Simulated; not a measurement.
# HgI2 (model structure): what the settings do to the optical spectrum

Settings are changed, step by step, from a base run on HgI2 (model structure). The structure is a model built here, which may or may not match a known phase.

Calculated with an electronic-structure code; DFT, PBE, plane-wave PAW, default files, scalar-relativistic, independent-particle optical response without local fields.

## Step 1: The structure

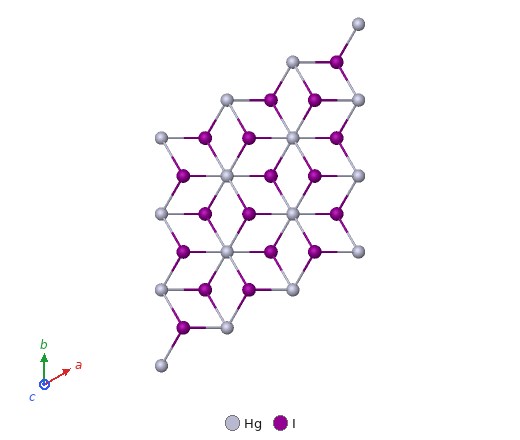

The starting structure, seen from above (mercury light grey, iodine purple). 3×3×1 cells are drawn. Some periodic images of atoms are drawn too.

The cell holds 3 atoms: 1 Hg and 2 I. Cell: a = 4.240 Å, b = 4.240 Å, c = 30.469 Å, α = 90.0°, β = 90.0°, γ = 60.0°. All Cd replaced by Hg in a single layer of CdI2. Vacuum lies along c. The height across the vacuum is the one that the program set for its solve, not the one typed.

## Step 2: Relaxation

The structure was built or cut out here, so it is relaxed before any spectrum is computed.

This step: DFT, PBE, plane-wave PAW, default files, scalar-relativistic, relaxation.

input.yaml

```yaml
crystal:
  lattice:
    - [4.23954616, 0.0, 0.0]
    - [2.11977308, 3.67155468, 0.0]
    - [0.0, 0.0, 19.42214369]
  atoms:
    - { symbol: Hg, position: [0.0, 0.0, 0.49998599] }
    - { symbol: I, position: [0.66666667, 0.66666667, 0.41415565] }
    - { symbol: I, position: [0.33333333, 0.33333333, 0.58584435] }
  periodic: [true, true, false]
kpoints:
  mp_grid: { grid: [7, 7, 1] }
scf:
  occupations: { method: fermi_dirac, width: 0.05 }
hamiltonian:
  xc: pbe
  pseudopotentials: { kind: paw }
output:
  forces: true
  stress: true
relax:
  f_tol: 0.02
  max_steps: 50
  cell: {}
```

Run with:

```sh
$ dft run input.yaml --threads 4 --pin off --max-ram 8192MiB --backend cpu --events-out ev --progress --plain --runs-dir out
```

Numbers of over 12 decimals in the logs are rounded to 6 here.

Log:

```text
[...]
F+E_penalty+E_count = -28839.96116019 eV   max|allowed force component| = 2.265e-3 eV/Å   (the final SCF, on the basis selected at the relaxed cell)
  cell:  # Å, volume = 504.9294 Å³
    - [4.374415, 0.0, 0]
    - [2.187208, 3.788355, 0]
    - [0, 0, 30.469125]
  atoms:
    - { symbol: Hg, position: [0, 0.0, 0.318715] }
    - { symbol: I, position: [0.666667, 0.666667, 0.261602] }
    - { symbol: I, position: [0.333333, 0.333333, 0.375829] }
[key lines of the parts left out:]
SCF converged after 8 iterations
Free energy (F): -28839.961160 eV
Fermi energy:    -5.455352 eV
P = ½ c Tr σ = 0.0156 N/m
```

Run time: 4.1 s. Hardware: 4 threads of AMD EPYC 9R45, shared host; peak memory 0.91 GiB.

With the open boundary the program solves in a cell lengthened to 30.5 Å along the normal; volumes below are of that cell.

Step by step:

| step | energy less that of the first step (eV) | largest force component (eV/Å) | volume (Å³) |
| --- | --- | --- | --- |
| 1 | 0.0000 | 0.6882 | 474.27 |
| 2 | -0.0777 | 0.3210 | 483.18 |
| 3 | -0.1124 | 0.0637 | 491.34 |
| 4 | -0.1183 | 0.0240 | 499.84 |
| 5 | -0.1193 | 0.0022 | 504.93 |
| 6* | -0.1202 | 0.0023 | 504.93 |

Relaxation steps marked * repeat the geometry before them on a plane-wave basis chosen anew for their cell, so energy and pressure can jump there.

Forces are held to the 12 operations that the run works with; a distortion that breaks them can't arise in this run.

| cell as run | before | after | change |
| --- | --- | --- | --- |
| a (Å) | 4.240 | 4.374 | +3.2 % |
| b (Å) | 4.240 | 4.374 | +3.2 % |

The atoms that moved most (Å, along periodic axes as changes of fractional coordinates times the final cell, across vacuum about the mean position):

| atom | dx | dy | dz | length |
| --- | --- | --- | --- | --- |
| I3 | 0.000 | 0.000 | 0.073 | 0.073 |
| I2 | 0.000 | 0.000 | -0.073 | 0.073 |

Final coordinates:

```cif
data_structure
_symmetry_space_group_name_H-M 'P 1'
_symmetry_Int_Tables_number 1
_cell_length_a 4.3744
_cell_length_b 4.3744
_cell_length_c 30.4691
_cell_angle_alpha 90.000
_cell_angle_beta 90.000
_cell_angle_gamma 60.000
_cell_volume 504.93
loop_
_atom_site_label
_atom_site_type_symbol
_atom_site_fract_x
_atom_site_fract_y
_atom_site_fract_z
_atom_site_occupancy
Hg1 Hg 0.00000 0.00000 0.31872 1
I2 I 0.66667 0.66667 0.26160 1
I3 I 0.33333 0.33333 0.37583 1
```

The relaxation ends with a largest force component of 0.0023 eV/Å.

## Step 3: Spectrum

With the density converged, the vertical transitions are summed over the zone.

This step: DFT, PBE, plane-wave PAW, default files, scalar-relativistic, independent-particle optical response without local fields.

input.yaml

```yaml
crystal:
  lattice:
    - [4.3744154509, 0.0, 0.0]
    - [2.1872077255, 3.7883549072, 0.0]
    - [0.0, 0.0, 18.48]
  atoms:
    - { symbol: Hg, position: [0.0, 0.0, 0.5] }
    - { symbol: I, position: [0.6666666667, 0.6666666667, 0.405832942] }
    - { symbol: I, position: [0.3333333333, 0.3333333333, 0.594167058] }
kpoints:
  mp_grid: { grid: [7, 7, 1] }
scf:
  occupations: { method: fixed }
hamiltonian:
  xc: pbe
  pseudopotentials: { kind: paw }
output:
  optics:
    e_range: [0, 12]
    de: 0.05
    sigma: 0.05
    nscf_kmesh: { grid: [12, 12, 1] }
    bands: { spectra_wanted_up_to: 12 }
```

Log:

```text
[...]
Crystal: 3 atoms, lattice volume = 306.248 Å³
Basis set: ecut = 420 eV, 6031 PW (Γ)
Bands: 33, of which v1, the nominal top of the filled ones, is band 27 counted from 1 (26 counted from 0)
[...]
k-points: 8 of 49
[...]
SCF 1 converged in 10 iterations: F = -28839.961186 eV  dr2 = 3.41e-13
[...]
SCF converged after 10 iterations
Free energy (F): -28839.961186 eV
[...]
Fermi energy:    -1.674113 eV
[...]
(head of the table of spectra)
# eps_inf(xx yy zz) = 3.452338 3.452338 3.021193
# eps_inf_bands = all
# eps_inf_summed_bands(xx yy zz) = 3.384930 3.384930 2.953672
# eps_inf_completed(xx yy zz) = 3.452338 3.452338 3.021193
# k_sum = mesh_cells
# eps2_relative_error = 0.0012
# eps_inf_relative_error = 0.0037
# f_sum_n_eff(xx yy zz) = 21.189095 21.189095 21.138674 of n_electrons = 54.000000
# f_sum_n_eff_momentum_only(xx yy zz) = 15.334904 15.334904 15.238238
# n_bands = 67
# n_bands_set_by = photon_energy
# valid_up_to_ev = 16.906965
# evaluated_top_ev = 132.450000
# all_electron_strengths = true
# band_completion = completed
# lanczos_steps = 11
# wanted_up_to_ev = 12.000000
# change_inside_cells = 0.0023 (estimated)
```

The job ended after 13 s (4 threads; peak memory 1.3 GiB).

This step gave:

- static polarisability along x: 3.606 Å
- onset (0.5 % absorbance, or the direct gap if higher): 1.986 eV
- strongest absorbance peak: 3.002 eV
- peak absorbance: 23.11 %
- least direct gap on the mesh: 1.590 eV
- bands summed: 67
- spectra valid up to: 16.91 eV
- program's estimate of the k-sum error in Im epsilon: 0.12 %
- electrons in the f-sum: 21.19

The absorbance of the free sheet, E ∥ x or y has structure finer than the step of the table below, so its rows give means over 0.5 eV, whole bins alone (the curve runs from 0 to 12 eV). Peaks (eV: height): 3.00: 23.1, 5.20: 21.8, 6.40: 19.4, 6.60: 16.5, 7.05: 13.9, 8.40: 13.8, 10.10: 8.80.

Absorbance of the free sheet, E ∥ x or y against photon energy; means over each step:

| photon energy (eV) | absorbance of the free sheet, E ∥ x or y (%) |
| --- | --- |
| 1.0 | 0 |
| 1.5 | 0.0242 |
| 2.0 | 0.641 |
| 2.5 | 4.97 |
| 3.0 | 13.2 |
| 3.5 | 7.18 |
| 4.0 | 6.67 |
| 4.5 | 3.07 |
| 5.0 | 9.86 |
| 5.5 | 9.81 |
| 6.0 | 8.09 |
| 6.5 | 14.9 |
| 7.0 | 10.8 |
| 7.5 | 8.04 |
| 8.0 | 7.70 |
| 8.5 | 11.6 |
| 9.0 | 8.71 |
| 9.5 | 6.97 |
| 10.0 | 7.72 |
| 10.5 | 6.64 |
| 11.0 | 6.29 |
| 11.5 | 5.92 |

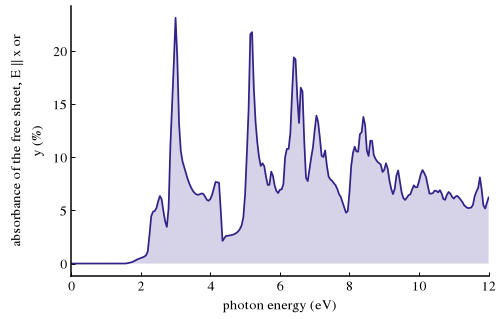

Absorbance of the free sheet, E ∥ x or y against photon energy.

## Step 4: Scissors of 0.5 eV

A scissors shift moves all empty bands up rigidly, as a cheap stand-in for the quasiparticle correction.

Edit input.yaml of step 3 so:

```diff
@@ -21,2 +21,3 @@
     sigma: 0.05
+    scissors: 0.5
     nscf_kmesh: { grid: [12, 12, 1] }
```

Log:

```text
[...]
Crystal: 3 atoms, lattice volume = 306.248 Å³
Basis set: ecut = 420 eV, 6031 PW (Γ)
Bands: 33, of which v1, the nominal top of the filled ones, is band 27 counted from 1 (26 counted from 0)
[...]
k-points: 8 of 49
[...]
SCF 1 converged in 10 iterations: F = -28839.961186 eV  dr2 = 3.41e-13
[...]
SCF converged after 10 iterations
Free energy (F): -28839.961186 eV
[...]
Fermi energy:    -1.674113 eV
[...]
(head of the table of spectra)
# eps_inf(xx yy zz) = 3.189538 3.189538 2.830156
# eps_inf_bands = all
# eps_inf_summed_bands(xx yy zz) = 3.119497 3.119497 2.760255
# eps_inf_completed(xx yy zz) = 3.189538 3.189538 2.830156
# k_sum = mesh_cells
# eps2_relative_error = 0.0012
# eps_inf_relative_error = 0.0037
# f_sum_n_eff(xx yy zz) = 20.620924 20.620924 20.596296 of n_electrons = 54.000000
# f_sum_n_eff_momentum_only(xx yy zz) = 15.082054 15.082054 15.010902
# n_bands = 64
# n_bands_set_by = photon_energy
# valid_up_to_ev = 16.768638
# evaluated_top_ev = 131.900000
# all_electron_strengths = true
# band_completion = completed
# lanczos_steps = 13
# wanted_up_to_ev = 12.000000
# change_inside_cells = 0.0005 (estimated)
```

Elapsed: 14 s, on 4 threads; peak memory 1.3 GiB.

Read-outs, printed or worked out from the files:

| Property | Result |
| --- | --- |
| static polarisability along x | 3.220 Å |
| onset (0.5 % absorbance, or the direct gap if higher) | 2.405 eV |
| strongest absorbance peak | 3.501 eV |
| peak absorbance | 25.80 % |
| least direct gap on the mesh | 2.090 eV |
| bands summed | 64 |
| spectra valid up to | 16.77 eV |
| electrons in the f-sum | 20.62 |

The absorbance of the free sheet has structure finer than the step of the table below, so its rows give means over 0.5 eV, whole bins alone (the curve runs from 0 to 12 eV). Peaks (eV: height): base run 3.00: 23.1, 5.20: 21.8, 6.40: 19.4, 6.60: 16.5, 7.05: 13.9, 8.40: 13.8, 10.10: 8.80; scissors of 0.5 eV 3.05: 7.50, 3.50: 25.8, 5.70: 23.3, 6.90: 20.6, 7.10: 17.6, 7.55: 14.7, 8.90: 14.5.

The runs together. The absorbance of the free sheet by photon energy; means over each step:

| photon energy (eV) | base run (%) | scissors of 0.5 eV (%) |
| --- | --- | --- |
| 1.0 | 0 | 0 |
| 1.5 | 0.0242 | 0 |
| 2.0 | 0.641 | 0.0313 |
| 2.5 | 4.97 | 0.792 |
| 3.0 | 13.2 | 5.90 |
| 3.5 | 7.18 | 15.0 |
| 4.0 | 6.67 | 8.12 |
| 4.5 | 3.07 | 7.44 |
| 5.0 | 9.86 | 3.40 |
| 5.5 | 9.81 | 10.7 |
| 6.0 | 8.09 | 10.6 |
| 6.5 | 14.9 | 8.70 |
| 7.0 | 10.8 | 15.9 |
| 7.5 | 8.04 | 11.5 |
| 8.0 | 7.70 | 8.52 |
| 8.5 | 11.6 | 8.14 |
| 9.0 | 8.71 | 12.1 |
| 9.5 | 6.97 | 9.15 |
| 10.0 | 7.72 | 7.31 |
| 10.5 | 6.64 | 8.07 |
| 11.0 | 6.29 | 6.93 |
| 11.5 | 5.92 | 6.55 |

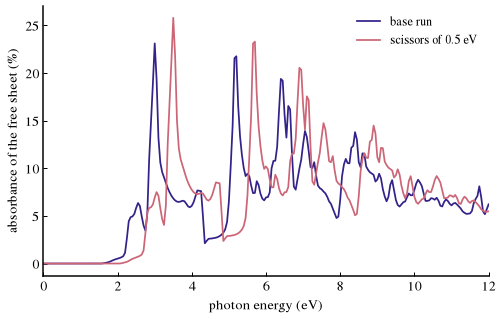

Absorbance of the free sheet against photon energy.

The static polarisability goes from 3.61 to 3.22 Å, the least direct gap goes from 1.59 to 2.09 eV, the onset goes from 1.99 to 2.41 eV and the strongest peak goes from 3.00 to 3.50 eV, at about the same cost.

## Step 5: What came out

```
static polarisability along x                         : 3.61 Å
onset (0.5 % absorbance, or the direct gap if higher) : 1.99 eV
strongest absorbance peak                             : 3.00 eV
peak absorbance                                       : 23.1 %
```

What this shows: The static polarisability moves in “scissors of 0.5 eV” (-11 %). In the base run the highest peak of the absorbance is 23.1 % of normally incident light, at 3.00 eV (E ∥ x, up to 12 eV). Excitons and phonon-assisted transitions are missing, and so are local fields; PBE gaps are as a rule too small, which pulls the onset down and the polarisability up, while the missing spin-orbit coupling works the other way with such heavy atoms. In the base run ε includes the program's bounded estimate of what the bands above those summed add. Spin-orbit coupling is left out although heavy atoms are present. In the base run the cell is 18.5 Å high, and the in-plane polarisability is (ε − 1) times that height over 4π; a run in another cell uses its own height.

[Logs are printed without paths, hosts, clocks, repeated set-up lines and the standing remarks that a program may print on its own settings, such as how far it seeks lower states.]

[Hosts, paths, dates, database ids (printed as entryN), source tags and the programs' standing remarks are cut or masked in the printed files.]
